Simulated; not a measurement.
# Li vacancy in LiNbF₆: how the atoms around it move

A Li vacancy in LiNbF₆, a crystal with space group R3̄: neutral, in a supercell of 63 atoms whose total spin moment was set to 1 μB. The atoms were relaxed with PBEsol.

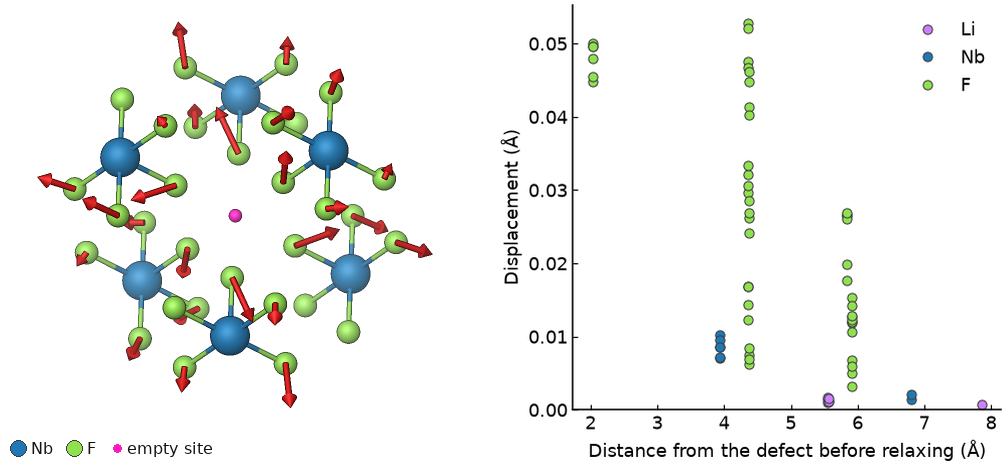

Left: the surroundings of the defect before relaxing, with arrows 28 times as long as the displacements. Right: how far each atom moves.

The nearest neighbours of the empty site are six F. Their distance from it grows from 2.03 to 2.07 Å on average. The largest displacement is 0.05 Å; beyond 5.6 Å, half the shortest distance between a defect and its periodic image, no atom moves by more than 0.03 Å.

Run time: 5.7 min on 4 threads of Arm Neoverse V1, shared host (relaxation of atoms, PBEsol, spin-polarised, Li7Nb8F48, 63 atoms, k-mesh 1×1×1, cutoff 420 eV).
